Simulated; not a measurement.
System: CdF2 (Fm-3m), space group Fm-3m.

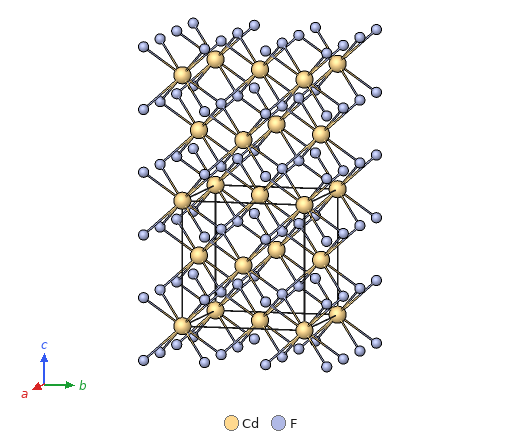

The structure (cadmium orange, fluorine light blue). 1×1×2 conventional cells are drawn. Some periodic images of atoms are drawn too.

Symmetry: Fm-3m, No. 225, cubic system. The conventional cell has a = 5.391 Å, b = 5.391 Å, c = 5.391 Å, α = 90.00°, β = 90.00°, γ = 90.00°. Cd has 8 F at 2.33 Å nearest. F has 4 Cd at 2.33 Å nearest. Farther neighbours and most contacts between anions are not listed.

```cif
data_structure
_symmetry_space_group_name_H-M 'P 1'
_symmetry_Int_Tables_number 1
_cell_length_a 3.8122
_cell_length_b 3.8122
_cell_length_c 3.8122
_cell_angle_alpha 60.000
_cell_angle_beta 60.000
_cell_angle_gamma 60.000
_cell_volume 39.18
loop_
_atom_site_label
_atom_site_type_symbol
_atom_site_fract_x
_atom_site_fract_y
_atom_site_fract_z
_atom_site_occupancy
Cd1 Cd 0.00000 0.00000 0.00000 1
F2 F 0.25000 0.25000 0.25000 1
F3 F 0.75000 0.75000 0.75000 1
```

Level of theory: DFT r2SCAN, scalar-relativistic, plane waves, PAW; PAW set soft_1. Run with cutoff 500 eV, 8×8×8 k-mesh, fixed occupations, PAW set soft 1.

**Question.** Predict the Born charge (rows field, columns displacement).

Neutrality makes the Born charges add up to zero. The most electronegative element, F, alone carries negative charge. Symmetry leaves 2 kinds of site among the 3 atoms, and equivalent atoms share their principal values. Mean Born charge (rows field, columns displacement): Cd1 2.44, F2 -1.22 e.

Born charge (rows field, columns displacement) (e), principal values of the symmetric part by kind of site:

```
atom  atoms with these values    low  middle   high   mean
 Cd1                        1   2.44    2.44   2.44   2.44
  F2                        2  -1.22   -1.22  -1.22  -1.22
```

In full for Cd1:

```
2.44 0.00 0.00
0.00 2.44 0.00
0.00 0.00 2.44
```

Run time: 41 s on 4 threads of Arm Neoverse V1, shared host (DFPT phonons, r2SCAN, CdF2, 3 atoms, k-mesh 8×8×8, cutoff 500 eV).

[Logs are printed without paths, hosts, clocks, repeated set-up lines and the standing remarks that a program may print on its own settings, such as how far it seeks lower states.]

[Hosts, paths, dates, database ids (printed as entryN), source tags and the programs' standing remarks are cut or masked in the printed files.]
